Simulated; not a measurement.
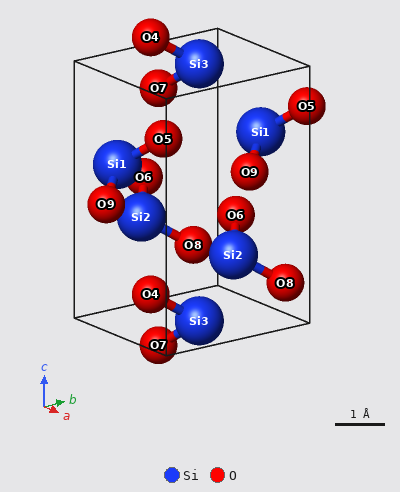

Figure 1. The input geometry (ball-and-stick view of the cell of the calculation, seen slightly off an axis; atoms are numbered from 1 in the order of the input). An atom can appear more than once, as a periodic image.

# SiO2: geometry relaxation (part 1 of 2)

SiO2 (P3₂21, 9 atoms in the cell), computed with DFT PBE+D3(BJ), scalar-relativistic, plane waves, PAW, no spin polarisation.

The structure derives from an entry of the Crystallography Open Database. Figures and captions count atoms from 1; the log counts them from 0 in places.

### Log
```
Engine: dft, x86_64-unknown-linux-gnu
Pseudopotentials: kind: paw
Pseudopotential: Si, paw, valence charge 4, recommended cutoff 420 eV (normal), Si.paw
Pseudopotential: O, paw, valence charge 6, recommended cutoff 420 eV (normal), O.paw
Functional definition: PBE
  parameter kappa = 0.804
  parameter beta = 0.06672455060314922
  exchange = pbe_x(kappa = kappa, mu = beta*pi^2/3)
  correlation = pbe_c(beta = beta)
Crystal: 9 atoms, lattice volume = 112.979 Å³
Basis set: ecut = 420 eV, 2209 PW (Γ), exchange–correlation on 72×72×80 points (8 copies of the dense FFT grid, shifted against one another)
Bands: 33, of which v1, the nominal top of the filled ones, is band 24 counted from 1 (23 counted from 0)
Symmetry: 6 space group operations
Space group: P3221 (ITA 154), of the structure as read, at distance tolerance 4.8e-5 Å
k-points: 24 of 144 (time reversal used)
Non-local potential: Si, projectors of the file, l = 0: 2, l = 1: 2, l = 2: 2
Non-local potential: O, projectors of the file, l = 0: 2, l = 1: 2, l = 2: 1
PAW form: soft (Blöchl's): semilocal exchange-correlation on the pseudo side does not see the compensation charge
PAW one-centre angular grid: Si, 110 points (default); XC on 64 Gauss nodes
PAW one-centre angular grid: O, 110 points (default); XC on 64 Gauss nodes
Initial density: superposition of atomic densities (neutral atoms: chi_scale 0, normalization atom), corrected by the library's trained network
Initial wavefunctions: pseudopotential atomic-orbital guess
Functional: x = pbe(κ = 0.804, μ = 0.2195149727645171), c = pbe(β = 0.06672455060314922)
SCF iter   1: F=—  HF=-5279.792355 eV  |F-HF|=—  |Δ(HF+E_count)|=         —  Δρ=3.15e-2  dr2=9.59e-1  ethr=1.77e-3  ⟨swp⟩=6.5  Hψ=4268  notcnv=0  defer=2
preconditioner: auto → LDOS  [metal: Δε(μ)=0.050 eV  Ē_g=12.514 eV  σ=0.100 eV  W_gap=0.27  n_scr=22 (ndim 8)  ℏωp=24.2 eV  f_vac=0.052  D(μ)=3.23/eV (n_scr^D=20)  β→1.0]
SCF iter   2: F=—  HF=-5280.108812 eV  |F-HF|=—  |Δ(HF+E_count)|=   3.16e-1  Δρ=5.64e-2  dr2=4.01e0  ethr=1.77e-3  ⟨swp⟩=3.7  Hψ=1738  notcnv=0  defer=64  recentre
SCF iter   3: F=—  HF=-5279.666203 eV  |F-HF|=—  |Δ(HF+E_count)|=   4.43e-1  Δρ=1.19e-2  dr2=1.38e-1  ethr=1.77e-3  ⟨swp⟩=2.9  Hψ=1300  notcnv=0  defer=64
SCF iter   4: F=—  HF=-5279.650632 eV  |F-HF|=—  |Δ(HF+E_count)|=   1.56e-2  Δρ=9.68e-4  dr2=7.69e-4  ethr=2.87e-4  ⟨swp⟩=1.2  Hψ=963  notcnv=0  defer=54
SCF iter   5: F=—  HF=-5279.650704 eV  |F-HF|=—  |Δ(HF+E_count)|=   7.23e-5  Δρ=2.03e-4  dr2=3.35e-5  ethr=1.60e-6  ⟨swp⟩=2.0  Hψ=1178  notcnv=0  defer=54
SCF iter   6: F=—  HF=-5279.650704 eV  |F-HF|=—  |Δ(HF+E_count)|=   4.09e-7  Δρ=4.94e-5  dr2=2.12e-6  ethr=6.97e-8  ⟨swp⟩=2.1  Hψ=1170  notcnv=0  defer=54
SCF iter   7: F=—  HF=-5279.650705 eV  |F-HF|=—  |Δ(HF+E_count)|=   1.57e-6  Δρ=1.09e-5  dr2=1.24e-7  ethr=4.42e-9  ⟨swp⟩=2.0  Hψ=1164  notcnv=0  defer=54
SCF iter   8: F=-5279.650705 eV  HF=-5279.650705 eV  |F-HF|=2.06e-9  |Δ(HF+E_count)|=   6.45e-8  Δρ=3.26e-6  dr2=6.04e-9  ethr=2.08e-10  ⟨swp⟩=10.0  Hψ=3482  notcnv=0
SCF 1 converged in 8 iterations: F = -5279.650705 eV  dr2 = 6.04e-9
  greatest PAW one-centre occupation: 0.911 electrons in one spin orbital (limit 2), on the O atom at site 8 (counted from 0), in its partial waves of l = 0
relax step   1: F+E_penalty+E_count = -5279.65070547 eV  Δ(F+E_penalty+E_count) = +0.000e0 eV  max|allowed force component| = 3.349e1 eV/Å  Δτ_max = 0.0000 Å  P = +109.833 GPa  Ω = 112.979 Å³  (8 SCF iters, dr2 threshold 1.00e-7 eV, accepted)
Crystal: 9 atoms, lattice volume = 122.237 Å³
Basis set: ecut = 420 eV, 2449 PW (Γ), exchange–correlation on 72×72×80 points (8 copies of the dense FFT grid, shifted against one another)
Initial density: handed on by an earlier stage of this run
Initial wavefunctions: those handed on with the density
SCF iter   1: F=—  HF=-5299.231599 eV  |F-HF|=—  |Δ(HF+E_count)|=         —  Δρ=1.19e-1  dr2=1.58e1  ethr=3.10e-3  ⟨swp⟩=6.9  Hψ=3811  notcnv=0  defer=4
preconditioner: auto → LDOS  [metal: Δε(μ)=0.017 eV  Ē_g=11.076 eV  σ=0.100 eV  W_gap=0.10  n_scr=22 (ndim 8)  ℏωp=23.3 eV  f_vac=0.045  D(μ)=9.09/eV (n_scr^D=96)  β→1.0]
SCF iter   2: F=—  HF=-5297.249929 eV  |F-HF|=—  |Δ(HF+E_count)|=    1.98e0  Δρ=5.27e-2  dr2=2.16e0  ethr=3.10e-3  ⟨swp⟩=3.0  Hψ=1882  notcnv=0  defer=35
SCF iter   3: F=—  HF=-5296.824788 eV  |F-HF|=—  |Δ(HF+E_count)|=   4.25e-1  Δρ=2.19e-2  dr2=6.63e-1  ethr=3.10e-3  ⟨swp⟩=2.0  Hψ=1370  notcnv=0  defer=35
SCF iter   4: F=—  HF=-5296.742396 eV  |F-HF|=—  |Δ(HF+E_count)|=   8.24e-2  Δρ=4.63e-3  dr2=1.92e-2  ethr=1.38e-3  ⟨swp⟩=2.5  Hψ=1231  notcnv=0  defer=52
SCF iter   5: F=—  HF=-5296.741706 eV  |F-HF|=—  |Δ(HF+E_count)|=   6.90e-4  Δρ=7.48e-4  dr2=4.41e-4  ethr=4.00e-5  ⟨swp⟩=2.4  Hψ=1338  notcnv=0  defer=52
SCF iter   6: F=—  HF=-5296.741704 eV  |F-HF|=—  |Δ(HF+E_count)|=   2.09e-6  Δρ=1.75e-4  dr2=2.37e-5  ethr=9.18e-7  ⟨swp⟩=1.8  Hψ=1081  notcnv=0  defer=52
SCF iter   7: F=-5296.741717 eV  HF=-5296.741716 eV  |F-HF|=2.91e-7  |Δ(HF+E_count)|=   1.23e-5  Δρ=2.53e-5  dr2=3.13e-7  ethr=1.87e-9  ⟨swp⟩=10.1  Hψ=4292  notcnv=0
SCF 2 converged in 7 iterations: F = -5296.741717 eV  dr2 = 3.13e-7
[... from here on the iterations of each SCF are left out, up to the last one ...]
relax step   2: F+E_penalty+E_count = -5296.74171653 eV  Δ(F+E_penalty+E_count) = -1.709e1 eV  max|allowed force component| = 9.811e0 eV/Å  Δτ_max = 0.1958 Å  P = +35.398 GPa  Ω = 122.237 Å³  energy of the carried Pulay correction = -3.089e-2 eV  (7 SCF iters, dr2 threshold 9.00e-7 eV, accepted)
Crystal: 9 atoms, lattice volume = 123.330 Å³
Basis set: ecut = 420 eV, 2413 PW (Γ), exchange–correlation on 72×72×80 points (8 copies of the dense FFT grid, shifted against one another)
preconditioner: auto → LDOS  [insulator: Δε(μ)=0.108 eV  Ē_g=11.065 eV  σ=0.100 eV  W_gap=0.55  n_scr=22 (ndim 8)  ℏωp=23.2 eV  f_vac=0.017  D(μ)=1.27/eV (n_scr^D=2)  ε∞_Penn≈5.4  β→1.0]
SCF 3 converged in 7 iterations: F = -5303.453273 eV  dr2 = 2.27e-8
relax step   3: F+E_penalty+E_count = -5303.45327291 eV  Δ(F+E_penalty+E_count) = -6.712e0 eV  max|allowed force component| = 3.680e0 eV/Å  Δτ_max = 0.1923 Å  P = -0.414 GPa  Ω = 123.330 Å³  energy of the carried Pulay correction = -3.438e-2 eV  (7 SCF iters, dr2 threshold 9.00e-7 eV, accepted)
Crystal: 9 atoms, lattice volume = 119.991 Å³
Basis set: ecut = 420 eV, 2341 PW (Γ), exchange–correlation on 72×72×80 points (8 copies of the dense FFT grid, shifted against one another)
preconditioner: auto → Resta (q_TF=auto, 2.342 Å⁻¹)  ε∞=5.4  [insulator: Δε(μ)=0.416 eV  Ē_g=11.226 eV  σ=0.100 eV  W_gap=0.74  n_scr=22 (ndim 8)  ℏωp=23.5 eV  f_vac=0.006  D(μ)=0.31/eV (n_scr^D=0)  ε∞_Penn≈5.4]
SCF 4 converged in 6 iterations: F = -5306.826142 eV  dr2 = 4.75e-7
relax step   4: F+E_penalty+E_count = -5306.82614250 eV  Δ(F+E_penalty+E_count) = -3.373e0 eV  max|allowed force component| = 2.232e0 eV/Å  Δτ_max = 0.1909 Å  P = -21.083 GPa  Ω = 119.991 Å³  energy of the carried Pulay correction = -2.362e-2 eV  (6 SCF iters, dr2 threshold 9.00e-7 eV, accepted)
Crystal: 9 atoms, lattice volume = 108.248 Å³
Basis set: ecut = 420 eV, 2149 PW (Γ), exchange–correlation on 72×72×80 points (8 copies of the dense FFT grid, shifted against one another)
preconditioner: auto → Resta (q_TF=auto, 2.382 Å⁻¹)  ε∞=5.2  [insulator: Δε(μ)=0.887 eV  Ē_g=12.004 eV  σ=0.100 eV  W_gap=1.00  n_scr=22 (ndim 8)  ℏωp=24.7 eV  f_vac=0.000  D(μ)=0.00/eV (n_scr^D=0)  ε∞_Penn≈5.2]
SCF 5 converged in 6 iterations: F = -5309.938834 eV  dr2 = 2.45e-7
relax step   5: F+E_penalty+E_count = -5309.93883424 eV  Δ(F+E_penalty+E_count) = -3.113e0 eV  max|allowed force component| = 3.742e0 eV/Å  Δτ_max = 0.2000 Å  P = -33.559 GPa  Ω = 108.248 Å³  energy of the carried Pulay correction = +1.678e-2 eV  (6 SCF iters, dr2 threshold 9.00e-7 eV, accepted)
Crystal: 9 atoms, lattice volume = 95.043 Å³
Basis set: ecut = 420 eV, 1837 PW (Γ), exchange–correlation on 72×72×80 points (8 copies of the dense FFT grid, shifted against one another)
preconditioner: auto → Resta (q_TF=auto, 2.435 Å⁻¹)  ε∞=4.9  [insulator: Δε(μ)=1.979 eV  Ē_g=13.288 eV  σ=0.100 eV  W_gap=1.00  n_scr=22 (ndim 8)  ℏωp=26.4 eV  f_vac=0.000  D(μ)=0.00/eV (n_scr^D=0)  ε∞_Penn≈4.9]
SCF 6 converged in 6 iterations: F = -5313.784967 eV  dr2 = 1.99e-7
relax step   6: F+E_penalty+E_count = -5313.78496719 eV  Δ(F+E_penalty+E_count) = -3.846e0 eV  max|allowed force component| = 4.427e0 eV/Å  Δτ_max = 0.1919 Å  P = -34.868 GPa  Ω = 95.043 Å³  energy of the carried Pulay correction = +6.768e-2 eV  (6 SCF iters, dr2 threshold 9.00e-7 eV, accepted)
Crystal: 9 atoms, lattice volume = 82.368 Å³
Basis set: ecut = 420 eV, 1585 PW (Γ), exchange–correlation on 72×72×80 points (8 copies of the dense FFT grid, shifted against one another)
preconditioner: auto → Resta (q_TF=auto, 2.493 Å⁻¹)  ε∞=4.6  [insulator: Δε(μ)=3.262 eV  Ē_g=15.011 eV  σ=0.100 eV  W_gap=1.00  n_scr=22 (ndim 8)  ℏωp=28.3 eV  f_vac=0.000  D(μ)=0.00/eV (n_scr^D=0)  ε∞_Penn≈4.6]
SCF 7 converged in 6 iterations: F = -5315.247774 eV  dr2 = 2.80e-7
relax step   7: F+E_penalty+E_count = -5315.24777363 eV  Δ(F+E_penalty+E_count) = -1.463e0 eV  max|allowed force component| = 4.028e0 eV/Å  Δτ_max = 0.1949 Å  P = -4.367 GPa  Ω = 82.368 Å³  energy of the carried Pulay correction = +1.230e-1 eV  (6 SCF iters, dr2 threshold 9.00e-7 eV, accepted)
Crystal: 9 atoms, lattice volume = 82.748 Å³
Basis set: ecut = 420 eV, 1619 PW (Γ), exchange–correlation on 72×72×80 points (8 copies of the dense FFT grid, shifted against one another)
preconditioner: auto → Resta (q_TF=auto, 2.492 Å⁻¹)  ε∞=4.1  [insulator: Δε(μ)=4.863 eV  Ē_g=16.107 eV  σ=0.100 eV  W_gap=1.00  n_scr=22 (ndim 8)  ℏωp=28.3 eV  f_vac=0.000  D(μ)=0.00/eV (n_scr^D=0)  ε∞_Penn≈4.1]
SCF 8 converged in 6 iterations: F = -5319.972196 eV  dr2 = 3.44e-7
relax step   8: F+E_penalty+E_count = -5319.97219608 eV  Δ(F+E_penalty+E_count) = -4.724e0 eV  max|allowed force component| = 2.187e0 eV/Å  Δτ_max = 0.2000 Å  P = +0.074 GPa  Ω = 82.748 Å³  energy of the carried Pulay correction = +1.213e-1 eV  (6 SCF iters, dr2 threshold 9.00e-7 eV, accepted)
Crystal: 9 atoms, lattice volume = 88.699 Å³
Basis set: ecut = 420 eV, 1751 PW (Γ), exchange–correlation on 72×72×80 points (8 copies of the dense FFT grid, shifted against one another)
preconditioner: auto → Resta (q_TF=auto, 2.463 Å⁻¹)  ε∞=3.6  [insulator: Δε(μ)=5.882 eV  Ē_g=16.894 eV  σ=0.100 eV  W_gap=1.00  n_scr=22 (ndim 8)  ℏωp=27.3 eV  f_vac=0.001  D(μ)=0.00/eV (n_scr^D=0)  ε∞_Penn≈3.6]
SCF 9 converged in 6 iterations: F = -5322.118599 eV  dr2 = 5.21e-7
relax step   9: F+E_penalty+E_count = -5322.11859859 eV  Δ(F+E_penalty+E_count) = -2.146e0 eV  max|allowed force component| = 8.976e-1 eV/Å  Δτ_max = 0.2000 Å  P = +6.899 GPa  Ω = 88.699 Å³  energy of the carried Pulay correction = +9.451e-2 eV  (6 SCF iters, dr2 threshold 9.00e-7 eV, accepted)
Crystal: 9 atoms, lattice volume = 100.257 Å³
Basis set: ecut = 420 eV, 1969 PW (Γ), exchange–correlation on 72×72×80 points (8 copies of the dense FFT grid, shifted against one another)
preconditioner: auto → Resta (q_TF=auto, 2.413 Å⁻¹)  ε∞=3.3  [insulator: Δε(μ)=5.943 eV  Ē_g=16.806 eV  σ=0.100 eV  W_gap=1.00  n_scr=22 (ndim 8)  ℏωp=25.7 eV  f_vac=0.060  D(μ)=0.00/eV (n_scr^D=0)  ε∞_Penn≈3.3]
SCF 10 converged in 6 iterations: F = -5323.108990 eV  dr2 = 5.09e-7
relax step  10: F+E_penalty+E_count = -5323.10898984 eV  Δ(F+E_penalty+E_count) = -9.904e-1 eV  max|allowed force component| = 5.243e-1 eV/Å  Δτ_max = 0.1949 Å  P = +1.719 GPa  Ω = 100.257 Å³  energy of the carried Pulay correction = +4.683e-2 eV  (6 SCF iters, dr2 threshold 9.00e-7 eV, accepted)
Crystal: 9 atoms, lattice volume = 107.343 Å³
Basis set: ecut = 420 eV, 2047 PW (Γ), exchange–correlation on 72×72×80 points (8 copies of the dense FFT grid, shifted against one another)
preconditioner: auto → Resta (q_TF=auto, 2.386 Å⁻¹)  ε∞=3.2  [insulator: Δε(μ)=5.989 eV  Ē_g=16.907 eV  σ=0.100 eV  W_gap=1.00  n_scr=22 (ndim 8)  ℏωp=24.8 eV  f_vac=0.098  D(μ)=0.00/eV (n_scr^D=0)  ε∞_Penn≈3.2]
SCF 11 converged in 6 iterations: F = -5323.338943 eV  dr2 = 4.16e-7
relax step  11: F+E_penalty+E_count = -5323.33894336 eV  Δ(F+E_penalty+E_count) = -2.300e-1 eV  max|allowed force component| = 6.933e-1 eV/Å  Δτ_max = 0.1333 Å  P = +2.241 GPa  Ω = 107.343 Å³  energy of the carried Pulay correction = +2.008e-2 eV  (6 SCF iters, dr2 threshold 9.00e-7 eV, accepted)
Crystal: 9 atoms, lattice volume = 114.032 Å³
Basis set: ecut = 420 eV, 2221 PW (Γ), exchange–correlation on 72×72×80 points (8 copies of the dense FFT grid, shifted against one another)
preconditioner: auto → Resta (q_TF=auto, 2.362 Å⁻¹)  ε∞=3.1  [insulator: Δε(μ)=5.797 eV  Ē_g=16.742 eV  σ=0.100 eV  W_gap=1.00  n_scr=22 (ndim 8)  ℏωp=24.1 eV  f_vac=0.120  D(μ)=0.00/eV (n_scr^D=0)  ε∞_Penn≈3.1]
SCF 12 converged in 6 iterations: F = -5323.449925 eV  dr2 = 3.32e-7
relax step  12: F+E_penalty+E_count = -5323.44992496 eV  Δ(F+E_penalty+E_count) = -1.110e-1 eV  max|allowed force component| = 1.181e-1 eV/Å  Δτ_max = 0.1256 Å  P = -1.006 GPa  Ω = 114.032 Å³  energy of the carried Pulay correction = -3.639e-3 eV  (6 SCF iters, dr2 threshold 9.00e-7 eV, accepted)
Crystal: 9 atoms, lattice volume = 112.942 Å³
preconditioner: auto → Resta (q_TF=auto, 2.366 Å⁻¹)  ε∞=3.1  [insulator: Δε(μ)=5.873 eV  Ē_g=16.845 eV  σ=0.100 eV  W_gap=1.00  n_scr=22 (ndim 8)  ℏωp=24.2 eV  f_vac=0.098  D(μ)=0.00/eV (n_scr^D=0)  ε∞_Penn≈3.1]
SCF 13 converged in 5 iterations: F = -5323.460507 eV  dr2 = 5.98e-7
relax step  13: F+E_penalty+E_count = -5323.46050729 eV  Δ(F+E_penalty+E_count) = -1.058e-2 eV  max|allowed force component| = 3.380e-2 eV/Å  Δτ_max = 0.0160 Å  P = +0.562 GPa  Ω = 112.942 Å³  energy of the carried Pulay correction = +1.267e-4 eV  (5 SCF iters, dr2 threshold 9.00e-7 eV, accepted)
Crystal: 9 atoms, lattice volume = 113.306 Å³
preconditioner: auto → Resta (q_TF=auto, 2.364 Å⁻¹)  ε∞=3.1  [insulator: Δε(μ)=5.834 eV  Ē_g=16.800 eV  σ=0.100 eV  W_gap=1.00  n_scr=22 (ndim 8)  ℏωp=24.2 eV  f_vac=0.102  D(μ)=0.00/eV (n_scr^D=0)  ε∞_Penn≈3.1]
SCF 14 converged in 4 iterations: F = -5323.460485 eV  dr2 = 7.35e-7
relax step  14: F+E_penalty+E_count = -5323.46048517 eV  Δ(F+E_penalty+E_count) = +2.212e-5 eV  max|allowed force component| = 2.779e-3 eV/Å  Δτ_max = 0.0031 Å  P = +0.019 GPa  Ω = 113.306 Å³  energy of the carried Pulay correction = -1.133e-3 eV  (4 SCF iters, dr2 threshold 9.00e-7 eV, accepted)
Initial wavefunctions: pseudopotential atomic-orbital guess (no wavefunctions were taken with the density)
iter 1 solved again at ethr=9.20e-8 eV; its pass at ethr=3.10e-3 eV (dr2=4.41e-5 eV) is discarded
SCF iter   1: F=—  HF=-5323.461828 eV  |F-HF|=—  |Δ(HF+E_count)|=         —  Δρ=6.45e-5  dr2=9.36e-7  ethr=9.20e-8  ⟨swp⟩=3.3  Hψ=6477  notcnv=0
preconditioner: auto → Resta (q_TF=auto, 2.364 Å⁻¹)  ε∞=3.1  [insulator: Δε(μ)=5.840 eV  Ē_g=16.804 eV  σ=0.100 eV  W_gap=1.00  n_scr=22 (ndim 8)  ℏωp=24.2 eV  f_vac=0.102  D(μ)=0.00/eV (n_scr^D=0)  ε∞_Penn≈3.1]
SCF iter   2: F=—  HF=-5323.461885 eV  |F-HF|=—  |Δ(HF+E_count)|=   5.63e-5  Δρ=3.28e-5  dr2=3.66e-7  ethr=1.95e-9  ⟨swp⟩=2.5  Hψ=1297  notcnv=0
SCF iter   3: F=—  HF=-5323.461908 eV  |F-HF|=—  |Δ(HF+E_count)|=   2.36e-5  Δρ=8.15e-6  dr2=5.39e-8  ethr=7.63e-10  ⟨swp⟩=2.3  Hψ=1281  notcnv=0
SCF iter   4: F=-5323.461908 eV  HF=-5323.461908 eV  |F-HF|=2.05e-7  |Δ(HF+E_count)|=   1.80e-7  Δρ=2.98e-6  dr2=3.18e-9  ethr=1.87e-11  ⟨swp⟩=5.3  Hψ=3874  notcnv=0
SCF 15 converged in 4 iterations: F = -5323.461908 eV  dr2 = 3.18e-9
relax step  15: F+E_penalty+E_count = -5323.46190821 eV  Δ(F+E_penalty+E_count) = -1.423e-3 eV  max|allowed force component| = 2.743e-3 eV/Å  Δτ_max = 0.0000 Å  P = +0.099 GPa  Ω = 113.306 Å³  stress off target by 1.15e-1 GPa  SCF on the basis re-selected at this cell (its energy is not comparable with the rows above)  (4 SCF iters)
```

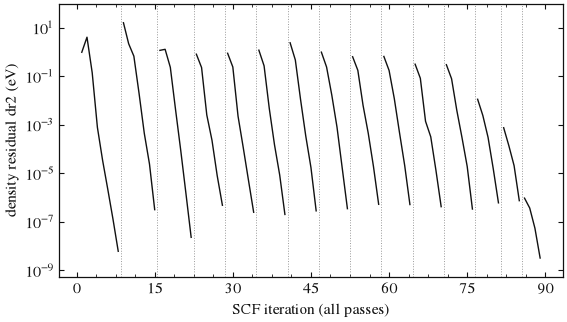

Figure 2. Convergence of the self-consistent field: density residual dr2 against the SCF iteration. The dotted lines part the SCF passes of the relaxation: geometry steps, rejected trials and re-solves on a re-selected basis. The 15 passes take 4 to 8 iterations each, 89 in all.

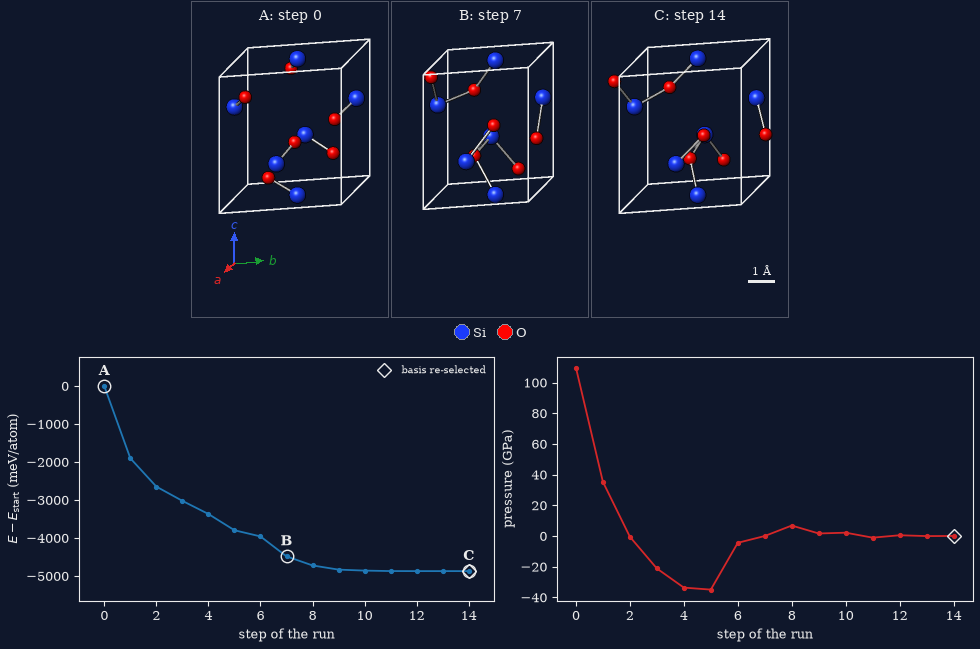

Figure 3. Frames of the relaxation (ball-and-stick view of the cell of the calculation, seen slightly off an axis) above the curves, on which the letters mark them (the first geometry is step 0 here and step 1 in the log).

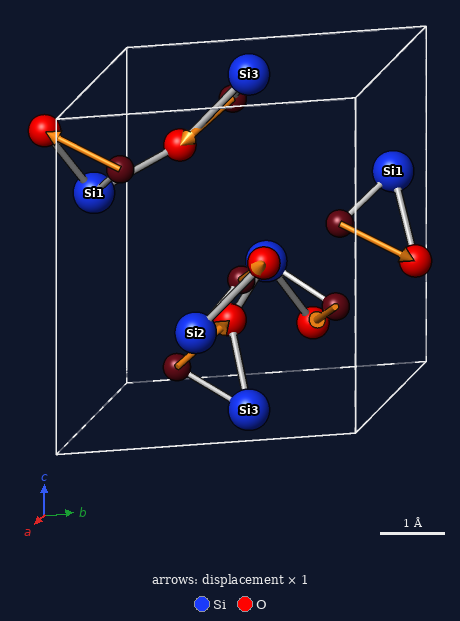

Figure 4. Start (faint) and end (solid) with the displacements (without the part carried along by the change of the cell) as orange arrows, at true length (ball-and-stick view of the cell of the calculation, seen slightly off an axis). The largest moves relative to the cell, 1.34 Å, are those of O4, O5, O6, O7, O8 and O9. Largest moves by element: O 1.34 Å, Si 0.01 Å. The volume changes by +0.3 %, with a = b 4.913 → 4.914 Å (0.0 %), c 5.405 → 5.419 Å (+0.3 %). Among the contacts that change: Si1–O6 2.926 → 1.623 Å, Si1–O5 1.304 → 1.628 Å. New bonds form: Si1–O6 (2.93 → 1.62 Å), Si1–O7 (2.93 → 1.62 Å), Si2–O4 (2.93 → 1.62 Å), Si2–O9 (2.93 → 1.62 Å). Among the angles that change: O6–Si2–O8 88.7° → 109.2°. The space group stays P3_221 (No. 154). The energy falls by 4868 meV per atom in 13 geometry steps. The largest force component goes from 33 to 0.0027 eV/Å. The pressure goes from 109.83 to 0.10 GPa. A last SCF at the same geometry on a re-selected plane-wave basis shifts the energy by −0.2 meV per atom. (Atoms are counted from 1 in the order of the input.)

```
basis re-selected at this cell: Δ(F+E_penalty+E_count) = -1.423e-3 eV, ΔP = +0.080 GPa vs the last step (what re-selecting the basis moved, of the pressure what is left beyond the Pulay correction that the steps carried, after the strain that the cell walked since its last selection, with what the two solves' SCF thresholds leave and, on support functions, any second-order correction that the steps lacked; it is no measure of the basis error at this ecutwfc). This SCF's stress stands 1.15e-1 GPa from its target on what of the cell is left free (relax.cell.stress_tol is 5.00e-1 GPa) and its largest allowed force component is 2.74e-3 eV/Å (relax.f_tol is 5.00e-2 eV/Å): within both
SCF converged after 4 iterations
Free energy (F): -5323.461908 eV
Harris-Foulkes:  -5323.461908 eV  (|F-HF|=2.05e-7)
Internal energy: -5323.461908 eV  (E = F + TS)
E sigma→0 (E₀):  -5323.461908 eV
Fermi energy:    5.459217 eV
```

A run of the PBE+D3(BJ) cell relaxation behind this (9 atoms in its input) took 33 s of wall time on 2 threads of Intel Xeon Gold 6455B (Sapphire Rapids), with a peak memory of 0.43 GiB. Command: `dft run input.yaml --threads 2 --pin off --max-ram 5120MiB --backend cpu --events-out ev --progress --plain --runs-dir out`. The host was shared with other jobs. The program was a development build.
